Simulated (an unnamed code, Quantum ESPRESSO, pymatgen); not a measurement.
# CaIrO3: relaxed cells against the measured structure, part 2 of 2

The experiment: a structure determination of CaIrO3 (doi:10.1107/S2056989015015649, 2015; from the Crystallography Open Database) gives coordinates of symmetry Cmcm and, in the standard setting, a = 3.1466 Å, b = 9.8690 Å, c = 7.3019 Å, at 298 K. Of 2 other database entries left by a screen for date, conditions and known doubts (one for each paper, copies merged, outliers from papers on other subjects dropped), 2 agree within 0.3 % on the edges; their volumes differ by less than 0.1 %. An edge of 3.1466 Å at 298 K is reported in pmc:4555384. The paper may order the axes otherwise. The database also has entries of this formula in Cmc2_1, which weren't examined. The calculations give a static lattice, without the thermal and zero-point expansion that the measured cell holds, so a cell somewhat smaller than measured can be the better one. How near does each level of theory come, and at what cost?

Plane-wave DFT relaxations.

So far, conv a (Å): step 2 (PBEsol, the base run) 3.17; step 3 (LDA) 3.15; step 4 (r2SCAN, cutoff 500 eV) 3.17.

### 5. PBEsol (QE, GBRV)

Level of this step: DFT, PBEsol, plane waves, GBRV 1.5 ultrasoft potentials, scalar-relativistic, no spin, cell and ions relaxed at zero pressure, no thermal or zero-point expansion (Quantum ESPRESSO).

Another program, Quantum ESPRESSO, with other potentials tests how much of the PBEsol result belongs to the implementation.

Contents of pw.in:

```
&control
  calculation = 'vc-relax'
  pseudo_dir = './'
  outdir = './tmp'
  disk_io = 'none'
  tstress = .true.
  tprnfor = .true.
  forc_conv_thr = 3.89e-04
  etot_conv_thr = 1.0e-4
  nstep = 60
/
&system
  ibrav = 0
  nat = 10
  ntyp = 3
  ecutwfc = 40
  ecutrho = 240
  occupations = 'smearing'
  smearing = 'fd'
  degauss = 0.00367
/
&electrons
  conv_thr = 5.0e-08
  mixing_beta = 0.4
  electron_maxstep = 120
/
&ions
/
&cell
  press_conv_thr = 0.15
/
ATOMIC_SPECIES
  Ca 40.078 ca_pbesol_v1.uspp.F.UPF
  Ir 192.217 ir_pbesol_v1.2.uspp.F.UPF
  O 15.999 o_pbesol_v1.2.uspp.F.UPF
CELL_PARAMETERS angstrom
  1.57330000 -4.93450000 0.00000000
  1.57330000 4.93450000 0.00000000
  0.00000000 0.00000000 7.30190000
ATOMIC_POSITIONS crystal
  Ca 0.24980000 0.75020000 0.25000000
  Ca 0.75020000 0.24980000 0.75000000
  Ir 0.00000000 0.00000000 0.00000000
  Ir 0.00000000 0.00000000 0.50000000
  O 0.92440000 0.07560000 0.25000000
  O 0.07560000 0.92440000 0.75000000
  O 0.62760000 0.37240000 0.44950000
  O 0.37240000 0.62760000 0.94950000
  O 0.37240000 0.62760000 0.55050000
  O 0.62760000 0.37240000 0.05050000
K_POINTS automatic
  9 9 4 0 0 0
```

Command:

```console
OMP_NUM_THREADS=1 mpirun -n 8 pw.x -nk 8 -in pw.in > pw.x.log
```

Numbers of over 12 decimals in the logs are rounded to 6 here.

Output:

```text
Program PWSCF v.7.5 starts

     This program is part of the open-source Quantum ESPRESSO suite
     for quantum simulation of materials; please cite
         "P. Giannozzi et al., J. Phys.:Condens. Matter 21 395502 (2009);
         "P. Giannozzi et al., J. Phys.:Condens. Matter 29 465901 (2017);
         "P. Giannozzi et al., J. Chem. Phys. 152 154105 (2020);
          URL
     in publications or presentations arising from this work. More details at

[...]
0.00000000  -0.00000811   0.00000000            0.00       -1.19        0.00
   0.00000000   0.00000000  -0.00000424            0.00        0.00       -0.62

     Message from routine punch:
     Nothing written, as per user request (disk_io='none')

     [... timings left out ...]
=------------------------------------------------------------------------------=
   JOB DONE.
=------------------------------------------------------------------------------=
[key lines of the parts left out:]
!    total energy              =    -706.79491622 Ry
the Fermi energy is    12.8364 ev
convergence has been achieved in  13 iterations
```

Conventional cell: a = 3.1722 Å (+0.81 %), b = 9.6796 Å (-1.92 %), c = 7.2519 Å (-0.68 %); volume 11.134 Å³ an atom.

PBEsol (QE, GBRV): volume error -1.8 %, against -1.9 % for PBEsol; the edges move by 0.09 % at most.

### 6. r2SCAN+rVV10

Semilocal functionals miss long-range dispersion, so an attractive term is added, which should shrink the cell. rVV10 is a nonlocal functional of the density, not a sum over atom pairs. The cutoff is 500 eV.

Contents of input.yaml:

```yaml
crystal:
  lattice:
    - [1.5733, -4.9345, 0.0]
    - [1.5733, 4.9345, 0.0]
    - [0.0, 0.0, 7.3019]
  atoms:
    - { symbol: Ca, position: [0.2498, 0.7502, 0.25] }
    - { symbol: Ca, position: [0.7502, 0.2498, 0.75] }
    - { symbol: Ir, position: [0.0, 0.0, 0.0] }
    - { symbol: Ir, position: [0.0, 0.0, 0.5] }
    - { symbol: O, position: [0.9244, 0.0756, 0.25] }
    - { symbol: O, position: [0.0756, 0.9244, 0.75] }
    - { symbol: O, position: [0.6276, 0.3724, 0.4495] }
    - { symbol: O, position: [0.3724, 0.6276, 0.9495] }
    - { symbol: O, position: [0.3724, 0.6276, 0.5505] }
    - { symbol: O, position: [0.6276, 0.3724, 0.0505] }
kpoints:
  mp_grid: { grid: [9, 9, 4] }
scf:
  occupations: { method: fermi_dirac, width: 0.05 }
hamiltonian:
  xc: r2scan
  pseudopotentials: { kind: paw, paw: { folder: soft_1 } }
  dispersion: rvv10
relax:
  f_tol: 0.01
  max_steps: 60
  cell: { stress_tol: 0.02 }
output:
  forces: true
  stress: true
```

Command:

```console
dft run input.yaml --threads 8 --pin off --max-ram 16384MiB --backend cpu --events-out ev --progress --plain --runs-dir out
```

Output:

```text
[...]
Crystal: 10 atoms, lattice volume = 113.376 Å³
Basis set: ecut = 500 eV, 2895 PW (Γ), exchange–correlation on 180×180×240 points (64 copies of the dense FFT grid, shifted against one another)
Bands: 55, of which v1, the nominal top of the filled ones, is band 45 counted from 1 (44 counted from 0)
Symmetry: 8 space group operations
[...]
k-points: 75 of 324
[...]
- { symbol: Ir, position: [0, 0, 0] }
    - { symbol: Ir, position: [0, 0, 0.500000] }
    - { symbol: O, position: [0.924919, 0.075081, 0.250000] }
    - { symbol: O, position: [0.075081, 0.924919, 0.750000] }
    - { symbol: O, position: [0.627551, 0.372449, 0.450803] }
    - { symbol: O, position: [0.372449, 0.627551, 0.950803] }
    - { symbol: O, position: [0.372449, 0.627551, 0.549197] }
    - { symbol: O, position: [0.627551, 0.372449, 0.049197] }
[key lines of the parts left out:]
SCF converged after 7 iterations
Free energy (F): -30949.474910 eV
Fermi energy:    12.803358 eV
P = ⅓ Tr σ = 0.0048 GPa (0.048 kbar)
```

The job ended after 57 s (8 threads; peak memory 1.4 GiB; 7.3 min of CPU time).

Conventional cell: a = 3.1656 Å (+0.61 %), b = 9.7134 Å (-1.58 %), c = 7.2491 Å (-0.72 %); volume 11.145 Å³ an atom.

r2SCAN+rVV10: volume error -1.7 %, against -0.7 % for r2SCAN; the edges move by 0.54 % at most.

### 7. PBEsol-D3(BJ)

A dispersion term is added to PBEsol, to see how much it pulls the cell in.

input.yaml, as its differences from that of step 6:

```diff
@@ -21,5 +21,5 @@
 hamiltonian:
-  xc: r2scan
-  pseudopotentials: { kind: paw, paw: { folder: soft_1 } }
-  dispersion: rvv10
+  xc: pbesol
+  pseudopotentials: { kind: paw, paw: { folder: soft_1 }, xc_functional: pbe }
+  dispersion: d3bj
 relax:
```

Output:

```text
[...]
Crystal: 10 atoms, lattice volume = 113.376 Å³
Basis set: ecut = 420 eV, 2201 PW (Γ), exchange–correlation on 72×72×100 points (8 copies of the dense FFT grid, shifted against one another)
Bands: 55, of which v1, the nominal top of the filled ones, is band 45 counted from 1 (44 counted from 0)
Symmetry: 8 space group operations
[...]
k-points: 75 of 324
[...]
- { symbol: Ca, position: [0.752673, 0.247327, 0.75] }
    - { symbol: Ir, position: [0, 0, 0] }
    - { symbol: Ir, position: [0, 0, 0.5] }
    - { symbol: O, position: [0.923271, 0.076729, 0.25] }
    - { symbol: O, position: [0.076729, 0.923271, 0.75] }
    - { symbol: O, position: [0.627672, 0.372328, 0.450644] }
    - { symbol: O, position: [0.372328, 0.627672, 0.950644] }
    - { symbol: O, position: [0.372328, 0.627672, 0.549356] }
    - { symbol: O, position: [0.627672, 0.372328, 0.049356] }
[key lines of the parts left out:]
SCF converged after 8 iterations
Free energy (F): -30558.313091 eV
Fermi energy:    13.422832 eV
P = ⅓ Tr σ = -0.0025 GPa (-0.025 kbar)
```

Elapsed: 29 s, on 8 threads; peak memory 0.82 GiB; 3.7 min of CPU time.

Conventional cell: a = 3.1549 Å (+0.26 %), b = 9.5776 Å (-2.95 %), c = 7.2097 Å (-1.26 %); volume 10.892 Å³ an atom.

PBEsol-D3(BJ): volume error -3.9 %, against -1.9 % for PBEsol; the edges move by 1.01 % at most.

### 8. Side by side

```csv
run,Δa (%),Δb (%),Δc (%),ΔV (%),largest atom shift from the start (Å),wall time
PBEsol,+0.84,-1.96,-0.78,-1.9,0.018,33 s
LDA,-0.05,-3.25,-1.69,-4.9,0.024,28 s
r2SCAN,+0.89,-1.05,-0.49,-0.7,0.016,44 s
"PBEsol (QE, GBRV)",+0.81,-1.92,-0.68,-1.8,0.019,–
r2SCAN+rVV10,+0.61,-1.58,-0.72,-1.7,0.020,57 s
PBEsol-D3(BJ),+0.26,-2.95,-1.26,-3.9,0.024,29 s
```

Shifts are changes of fractional coordinates times the final cell. The unnamed code times are on 8 threads of Arm Neoverse V1, shared host.

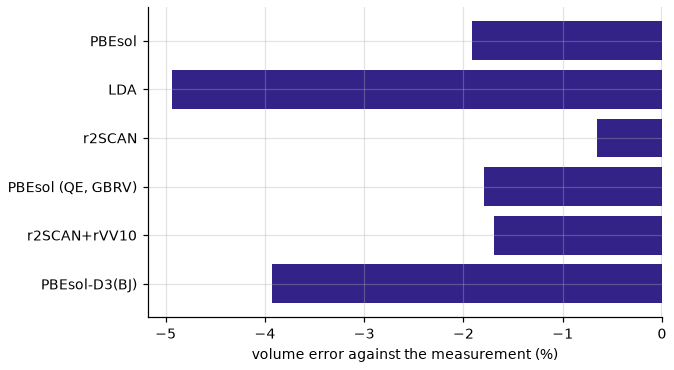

Volume error of each run; bars to the left are cells smaller than measured.

### 9. What came out

| Property | Result |
| --- | --- |
| measured volume | 11.338 Å³ an atom |
| range over the levels shown, base settings | -4.9 to -0.7 % |
| a, r2SCAN | 3.1745 Å (measured 3.1466 Å) |
| b, r2SCAN | 9.7659 Å (measured 9.8690 Å) |
| c, r2SCAN | 7.2662 Å (measured 7.3019 Å) |

In words: Among the levels shown here at base settings, second runs of a level in another program or with other potentials apart, nearest the measured volume is r2SCAN (-0.7 %) and furthest LDA (-4.9 %). Thermal and zero-point motion add to the measured volume, from a few tenths of a percent in stiff or open networks to a few percent in soft salts, soft metals and crystals of the lightest elements, and a static lattice lacks it, so the fair target lies somewhat below the measured value, by an amount that wasn't calculated. The order among levels that lie close together is therefore not settled, and convergence was looked at for the base level at most. PBEsol adds 3.0 points of volume to LDA, and both lie below the measurement. Dispersion changes the volume by -1.0 points in r2SCAN+rVV10 and -2.0 points in PBEsol-D3(BJ). PBEsol (QE, GBRV) lands +0.1 points from the PBEsol run in the unnamed code; its own cutoff and mesh weren't tested. The error isn't isotropic: the best volume hides -1.0 % on b and +0.9 % on a. The runs carry no spin, though the d shell may be open here. All levels shown miss the measured volume to the same side. That can come from the entry (sample, temperature, coordinates) or from the electronic state as well as from the functionals, and the runs don't tell which. The base run ends metallic, which semilocal functionals often give for oxides and halides that have a gap; the true state of CaIrO3 wasn't checked here. No run shown here has spin-orbit coupling, which can matter for elements this heavy. Among the unnamed-code levels shown, wall times run from 28 s (LDA) to 57 s (r2SCAN+rVV10); they depend on the number of relaxation steps and on a shared host as well as on the functional. The series held 16 more runs that this account leaves out, of which 6 used unsound settings on purpose. A further level at base settings is among them, so «nearest», «furthest» and the ranges hold for the levels shown alone.

[Logs are printed without paths, hosts, clocks, repeated set-up lines and the standing remarks that a program may print on its own settings, such as how far it seeks lower states.]

[Hosts, paths, dates, database ids (printed as entryN), source tags and the programs' standing remarks are cut or masked in the printed files.]

[Quantum ESPRESSO's closing line is left out.]
